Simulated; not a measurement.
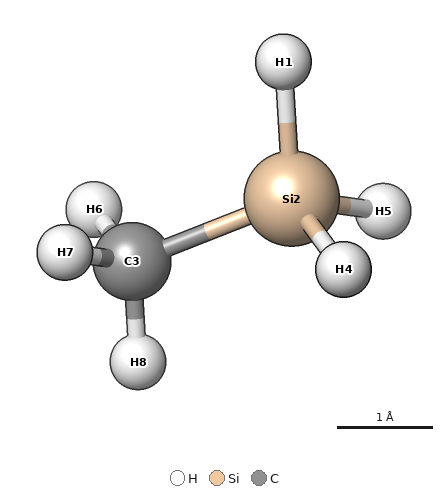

The structure as given in the input (ball-and-stick view, seen at a tilt; atoms are numbered from 1 in the order of the input). Bond lengths as drawn: C–H 1.09 Å, C–Si 1.87 Å and H–Si 1.49 Å.

## Single-point calculation, with input and output: CH$_{6}$Si

CH$_{6}$Si, computed with RKS BLYP-D4/def2-TZVPP.

The geometry comes from this level: PBE0-D4/def2-TZVP.

Input
```yaml
crystal:
  periodic: [false, false, false]
  atoms:
    - {symbol: H, position_ang: [-1.174786, 0.955409, 0.371722]}
    - {symbol: Si, position_ang: [-0.434881, 0.219663, 1.432681]}
    - {symbol: C, position_ang: [1.406687, 0.264197, 1.107084]}
    - {symbol: H, position_ang: [-0.930999, -1.183062, 1.458030]}
    - {symbol: H, position_ang: [-0.752931, 0.849062, 2.743068]}
    - {symbol: H, position_ang: [1.772204, 1.293240, 1.086739]}
    - {symbol: H, position_ang: [1.642000, -0.198726, 0.146210]}
    - {symbol: H, position_ang: [1.951375, -0.274225, 1.885778]}
basis:
  gaussian: {orbitals: def2-TZVPP}
hamiltonian: {xc: {name: BLYP}, dispersion: d4}
```

Machine: 8 threads of Arm Neoverse V1, 23 GiB of memory available, shared host.

Launched with:
```bash
dft run in.yaml --threads 8 --pin off --events-out ev --progress --plain --max-ram 19148MiB
```

Log
```
Functional definition: BLYP
  name "BLYP"
  cite "Becke, Phys. Rev. A 38, 3098 (1988) doi:10.1103/PhysRevA.38.3098"
  cite "Lee, Yang & Parr, Phys. Rev. B 37, 785 (1988) doi:10.1103/PhysRevB.37.785"
  parameter beta = 0.0042
  parameter a = 0.04918
  parameter b = 0.132
  parameter c = 0.2533
  parameter d = 0.349
  exchange = b88_x(beta = beta)
  correlation = lyp_c(a = a, b = b, c = c, d = d)
822 factors; their error is unknown
mean field evaluation 1: about -9003.0532 eV, gradient 6.3e1 eV
mean field evaluation 2: about -8989.2522 eV, gradient 8.6e1 eV
mean field evaluation 4: about -9012.2235 eV, gradient 2.8e0 eV
mean field evaluation 8: about -9012.2446 eV, gradient 3.6e-2 eV
mean field evaluation 16: about -9012.2196 eV, gradient 8.3e-5 eV
mean field -9012.21958379 eV, -331.1929610023 hartree, gradient 8.3e-5 eV, S^2 0.000000; 0 other end points of the search recorded, 0 dependent functions left out
reference -9012.21991525 eV, -331.1929731833 hartree; 13, 13 occupied and 144, 144 virtual orbitals, 822 factors
Total energy: -9012.45100027 eV, -331.2014654011 hartree
```

Results in brief

| quantity | value |
| --- | --- |
| outcome | converged |
| total energy | −9012.4510 eV |
| mean-field energy | −9012.2199 eV |
| dispersion energy | −0.2311 eV |
| SCF solution under orbital rotations | stable |
| peak memory | 0.53 GiB |

Cost: the BLYP-D4/def2-TZVPP run behind this (8 atoms in its input) took 0.5 s (wall time) on 8 threads of Arm Neoverse V1. The machine was shared, and the program was a development build.
